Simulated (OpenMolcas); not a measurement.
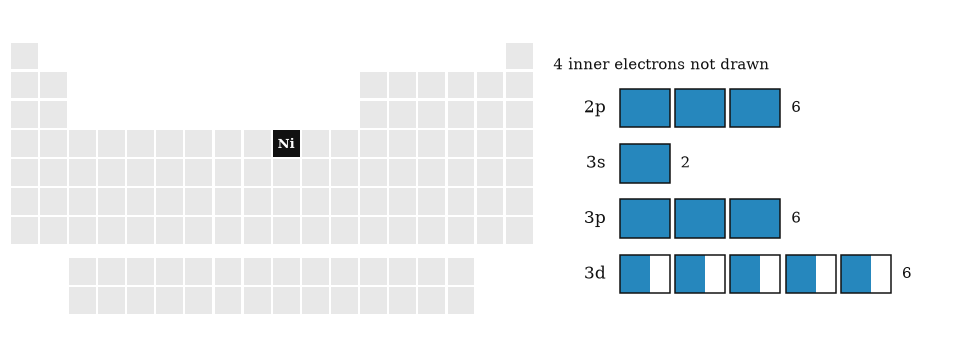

*Left, the place of nickel in the periodic table; right, the outer shells of the leading configuration of the lowest level: a box for each of the 2l + 1 orbitals, shaded by the share of the shell that is filled, with the electron count at the right.*

# Multiconfigurational calculation for Ni⁴⁺

- system: Ni⁴⁺, among 6 point charges of −1.5 e at 1.99 Å, tetragonal octahedron (D4h), axial distortion 1.04, whose field is part of the energies.
- method: state-averaged SS-CASPT2, IPEA shift 0.25, imaginary shift 0.1 hartree, closed shells 3s 3p correlated, active space 6 electrons in the shell 3d, basis ANO-RCC-VDZP, DKH2 scalar Hamiltonian, spin-orbit coupling by RASSI with atomic mean-field integrals (OpenMolcas)

Input:
```
&GATEWAY
Coord
1

Ni 0.0 0.0 0.0
Basis=ANO-RCC-VDZP
Group=XYZ
NoMove
AngMom=0.0 0.0 0.0
AMFI
XField
3 Angstrom 0
1.990000 0.000000 0.000000 -1.500000
0.000000 1.990000 0.000000 -1.500000
0.000000 0.000000 2.069600 -1.500000
&SEWARD
&RASSCF
FileOrb=start.orb
Symmetry=1
Spin=5
nActEl=6 0 0
Inactive=3 6
Ras2=5 0
CIRoot=5 5 1
SDav=5
CIMx=300
Iter=120 100
PrWF=0.3
OrbListing=Nothing
MaxOrb=0
>>> COPY $Project.JobIph JOB001
&RASSCF
FileOrb=start.orb
Symmetry=1
Spin=3
nActEl=6 0 0
Inactive=3 6
Ras2=5 0
CIRoot=45 45 1
SDav=45
CIMx=300
Iter=120 100
PrWF=0.3
OrbListing=Nothing
MaxOrb=0
>>> COPY $Project.JobIph JOB002
&RASSCF
FileOrb=start.orb
Symmetry=1
Spin=1
nActEl=6 0 0
Inactive=3 6
Ras2=5 0
CIRoot=50 50 1
SDav=50
CIMx=300
Iter=120 100
PrWF=0.3
OrbListing=Nothing
MaxOrb=0
>>> COPY $Project.JobIph JOB003
&RASSI
NrOfJobIphs=3 5 45 50
1 2 3 4 5
1 2 3 4 5 6 7 8 9 10 11 12 13 14 15 16 17 18 19 20 21 22 23 24 25 26 27
28 29 30 31 32 33 34 35 36 37 38 39 40 41 42 43 44 45
1 2 3 4 5 6 7 8 9 10 11 12 13 14 15 16 17 18 19 20 21 22 23 24 25 26 27
28 29 30 31 32 33 34 35 36 37 38 39 40 41 42 43 44 45 46 47 48 49 50
IphNames
JOB001
JOB002
JOB003
EJob
SpinOrbit
DIPRint=1.0
SOCoupling=1000.0
Subsets=2
Property=9
'ANGMOM' 1 'ANGMOM' 2 'ANGMOM' 3 'MLTPL  1' 1 'MLTPL  1' 2 'MLTPL  1' 3
'AMFI' 1 'AMFI' 2 'AMFI' 3
SOProperty=3
'ANGMOM' 1 'ANGMOM' 2 'ANGMOM' 3
>>> COPY JOB001 $Project.JobIph
&CASPT2
Multistate=5 1 2 3 4 5
NoMult
Frozen=2 3
IPEA=0.25
Imaginary=0.1
MaxIter=60
WThr=0.0 0.3 0.05
PrWF=0.5
NoMix
>>> COPY JOB002 $Project.JobIph
&CASPT2
Multistate=45 1 2 3 4 5 6 7 8 9 10 11 12 13 14 15 16 17 18 19 20 21 22
23 24 25 26 27 28 29 30 31 32 33 34 35 36 37 38 39 40 41 42 43 44 45
NoMult
Frozen=2 3
IPEA=0.25
Imaginary=0.1
MaxIter=60
WThr=0.0 0.3 0.05
PrWF=0.5
NoMix
>>> COPY JOB003 $Project.JobIph
&CASPT2
Multistate=50 1 2 3 4 5 6 7 8 9 10 11 12 13 14 15 16 17 18 19 20 21 22
23 24 25 26 27 28 29 30 31 32 33 34 35 36 37 38 39 40 41 42 43 44 45 46
47 48 49 50
NoMult
Frozen=2 3
IPEA=0.25
Imaginary=0.1
MaxIter=60
WThr=0.0 0.3 0.05
PrWF=0.5
NoMix
```

The file start.orb holds starting orbitals from an earlier step. A driver script formed the levels outside the program, from RASSI's spin-orbit matrix and the CASPT2 energies (for multi-state variants, the effective Hamiltonian), averaged over the components of each term or state. The log and the time are those of the CASPT2 step.

Launched with:
```bash
OMP_NUM_THREADS=1 MOLCAS_MEM=1689 MOLCAS_PROJECT=a pymolcas a.inp > a.log  # once for each step of the input, in one work folder
```

The program's output (extracts):
```
--- CASPT2 ---
Orbital specifications:
      -----------------------

      Symmetry species                           1   2
                                                ag  au
      Frozen orbitals                            2   3
      Inactive orbitals                          1   3
      Active orbitals                            5   0
      Secondary orbitals                         7  13
      Deleted orbitals                           0   0
      Number of basis functions                 15  19
Type of calculation                        SS-CASPT2
      Fock operator                              state-specific
      IPEA shift                                 0.25
      Real shift                                 0.00
      Imaginary shift                            0.10
      The input orbitals will be transformed to quasi-canonical
Reference energy:       -1524.4562886158
      E2 (Non-variational):      -0.2948102789
      Shift correction:          -0.0000516076
      E2 (Variational):          -0.2948618864
      Total energy:           -1524.7511505023
      Residual norm:              0.0000004370
      Reference weight:           0.96508
      Contributions to the CASPT2 correlation energy
      Active & Virtual Only:         -0.0845397998
      One Inactive Excited:          -0.1469438988
      Two Inactive Excited:          -0.0633265803
Reference energy:       -1524.4562886158
      E2 (Non-variational):      -0.2948102789
      Shift correction:          -0.0000516076
      E2 (Variational):          -0.2948618864
      Total energy:           -1524.7511505023
      Residual norm:              0.0000004370
      Reference weight:           0.96508
      Contributions to the CASPT2 correlation energy
      Active & Virtual Only:         -0.0845397998
      One Inactive Excited:          -0.1469438988
      Two Inactive Excited:          -0.0633265803
::    CASPT2 Root  1     Total energy:  -1524.75115050
::    CASPT2 Root  2     Total energy:  -1524.75115050
::    CASPT2 Root  3     Total energy:  -1524.74885968
::    CASPT2 Root  4     Total energy:  -1524.74355841
::    CASPT2 Root  5     Total energy:  -1524.73956555
--- CASPT2 ---
Orbital specifications:
      -----------------------

      Symmetry species                           1   2
                                                ag  au
      Frozen orbitals                            2   3
      Inactive orbitals                          1   3
      Active orbitals                            5   0
      Secondary orbitals                         7  13
      Deleted orbitals                           0   0
      Number of basis functions                 15  19
Type of calculation                        SS-CASPT2
      Fock operator                              state-specific
      IPEA shift                                 0.25
      Real shift                                 0.00
      Imaginary shift                            0.10
      The input orbitals will be transformed to quasi-canonical
Reference energy:       -1524.3251015642
      E2 (Non-variational):      -0.2982897808
      Shift correction:          -0.0000511892
      E2 (Variational):          -0.2983409700
      Total energy:           -1524.6234425342
      Residual norm:              0.0000001462
      Reference weight:           0.96480
      Contributions to the CASPT2 correlation energy
      Active & Virtual Only:         -0.0836132110
      One Inactive Excited:          -0.1568252165
      Two Inactive Excited:          -0.0578513533
Reference energy:       -1524.3251015642
      E2 (Non-variational):      -0.2982897805
      Shift correction:          -0.0000511892
      E2 (Variational):          -0.2983409697
      Total energy:           -1524.6234425339
      Residual norm:              0.0000001462
      Reference weight:           0.96480
      Contributions to the CASPT2 correlation energy
      Active & Virtual Only:         -0.0836132109
      One Inactive Excited:          -0.1568252161
      Two Inactive Excited:          -0.0578513534
::    CASPT2 Root  1     Total energy:  -1524.62344253
::    CASPT2 Root  2     Total energy:  -1524.62344253
::    CASPT2 Root  3     Total energy:  -1524.62264938
::    CASPT2 Root  4     Total energy:  -1524.62057380
::    CASPT2 Root  5     Total energy:  -1524.62057380
::    CASPT2 Root  6     Total energy:  -1524.62111980
::    CASPT2 Root  7     Total energy:  -1524.61840205
::    CASPT2 Root  8     Total energy:  -1524.61806025
::    CASPT2 Root  9     Total energy:  -1524.61806025
::    CASPT2 Root 10     Total energy:  -1524.61603657
::    CASPT2 Root 11     Total energy:  -1524.61566253
::    CASPT2 Root 12     Total energy:  -1524.62282648
::    CASPT2 Root 13     Total energy:  -1524.62282648
::    CASPT2 Root 14     Total energy:  -1524.62301738
::    CASPT2 Root 15     Total energy:  -1524.61001919
::    CASPT2 Root 16     Total energy:  -1524.60960599
::    CASPT2 Root 17     Total energy:  -1524.60960599
::    CASPT2 Root 18     Total energy:  -1524.60868855
::    CASPT2 Root 19     Total energy:  -1524.60832842
::    CASPT2 Root 20     Total energy:  -1524.60832842
::    CASPT2 Root 21     Total energy:  -1524.60802243
::    CASPT2 Root 22     Total energy:  -1524.59376349
::    CASPT2 Root 23     Total energy:  -1524.59352754
::    CASPT2 Root 24     Total energy:  -1524.59352754
::    CASPT2 Root 25     Total energy:  -1524.58873556
::    CASPT2 Root 26     Total energy:  -1524.58809741
::    CASPT2 Root 27     Total energy:  -1524.58576750
::    CASPT2 Root 28     Total energy:  -1524.58576750
::    CASPT2 Root 29     Total energy:  -1524.58604575
::    CASPT2 Root 30     Total energy:  -1524.58465358
--- CASPT2 ---
Orbital specifications:
      -----------------------

      Symmetry species                           1   2
                                                ag  au
      Frozen orbitals                            2   3
      Inactive orbitals                          1   3
      Active orbitals                            5   0
      Secondary orbitals                         7  13
      Deleted orbitals                           0   0
      Number of basis functions                 15  19
Type of calculation                        SS-CASPT2
      Fock operator                              state-specific
      IPEA shift                                 0.25
      Real shift                                 0.00
      Imaginary shift                            0.10
      The input orbitals will be transformed to quasi-canonical
Reference energy:       -1524.2630992278
      E2 (Non-variational):      -0.2946049443
      Shift correction:          -0.0000473928
      E2 (Variational):          -0.2946523371
      Total energy:           -1524.5577515649
      Residual norm:              0.0000000720
      Reference weight:           0.96615
      Contributions to the CASPT2 correlation energy
      Active & Virtual Only:         -0.0820118553
      One Inactive Excited:          -0.1553677116
      Two Inactive Excited:          -0.0572253774
Reference energy:       -1524.2602316829
      E2 (Non-variational):      -0.2972653681
      Shift correction:          -0.0000497517
      E2 (Variational):          -0.2973151198
      Total energy:           -1524.5575468027
      Residual norm:              0.0000001105
      Reference weight:           0.96529
      Contributions to the CASPT2 correlation energy
      Active & Virtual Only:         -0.0825546181
      One Inactive Excited:          -0.1589816200
      Two Inactive Excited:          -0.0557291300
::    CASPT2 Root  1     Total energy:  -1524.55775156
::    CASPT2 Root  2     Total energy:  -1524.55754680
::    CASPT2 Root  3     Total energy:  -1524.55754680
::    CASPT2 Root  4     Total energy:  -1524.55650716
::    CASPT2 Root  5     Total energy:  -1524.55607697
::    CASPT2 Root  6     Total energy:  -1524.55607697
::    CASPT2 Root  7     Total energy:  -1524.55487333
::    CASPT2 Root  8     Total energy:  -1524.55087641
::    CASPT2 Root  9     Total energy:  -1524.55029623
::    CASPT2 Root 10     Total energy:  -1524.55142261
::    CASPT2 Root 11     Total energy:  -1524.54964165
::    CASPT2 Root 12     Total energy:  -1524.54802763
::    CASPT2 Root 13     Total energy:  -1524.54802763
::    CASPT2 Root 14     Total energy:  -1524.55338294
::    CASPT2 Root 15     Total energy:  -1524.55238999
::    CASPT2 Root 16     Total energy:  -1524.55238999
::    CASPT2 Root 17     Total energy:  -1524.55163559
::    CASPT2 Root 18     Total energy:  -1524.54912669
::    CASPT2 Root 19     Total energy:  -1524.54894448
::    CASPT2 Root 20     Total energy:  -1524.54183825
::    CASPT2 Root 21     Total energy:  -1524.54168406
::    CASPT2 Root 22     Total energy:  -1524.54168406
::    CASPT2 Root 23     Total energy:  -1524.52486586
::    CASPT2 Root 24     Total energy:  -1524.52429115
::    CASPT2 Root 25     Total energy:  -1524.52228452
::    CASPT2 Root 26     Total energy:  -1524.52228452
::    CASPT2 Root 27     Total energy:  -1524.51495495
::    CASPT2 Root 28     Total energy:  -1524.51301887
::    CASPT2 Root 29     Total energy:  -1524.47386477
::    CASPT2 Root 30     Total energy:  -1524.47386477
```

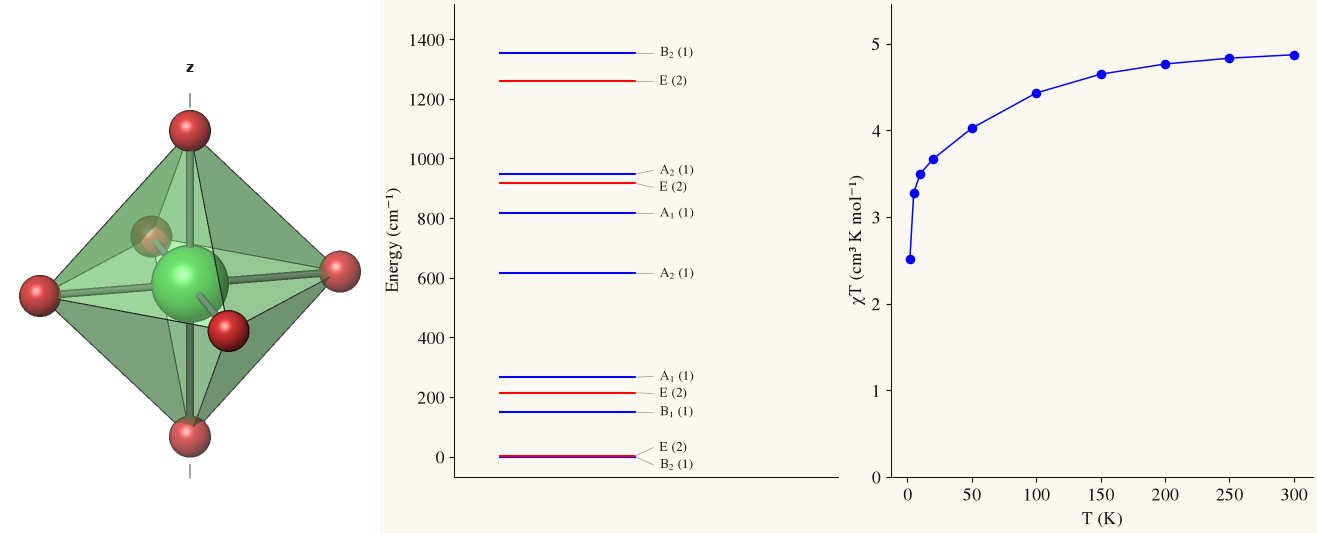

*Ni⁴⁺ (3d⁶) among 6 point charges of −1.5 e at 1.99 Å, arranged as: tetragonal octahedron (D4h), axial distortion 1.04, with its levels and susceptibility. Labels give the representation in O, Td, D4 or D3 as the site allows (double group for half-integer spin) where it could be assigned and, in brackets, the degeneracy; spin-free states, where drawn, share the zero of the spin-orbit levels. Powder susceptibility by Van Vleck's formula.*

The ground level is B₂, non-degenerate, 100 % from states of spin multiplicity 5. The next level lies at 2.9 cm⁻¹ (E). χT is 2.51 cm³ K mol⁻¹ at 2 K and 4.87 at 300 K, an effective moment of 6.24 μB.

Results in brief:

| quantity | value |
| --- | --- |
| outcome | converged |
| energy of the lowest spin-free term | −1524.75115 hartree |
| energy of the lowest spin-orbit level | −1524.75430 hartree |
| CASPT2 correlation energy | −0.2949 hartree |
| largest spread among components of a term | 0.0 cm⁻¹ |
| lowest reference weight | 0.956 |
| hardware | 1 CPU thread, shared host |
| wall time | 5.2 s |

Remarks:

Limits: point charges lack covalency, field too small at true ligand charges; small active space favours high spin, ground spin may be wrong.
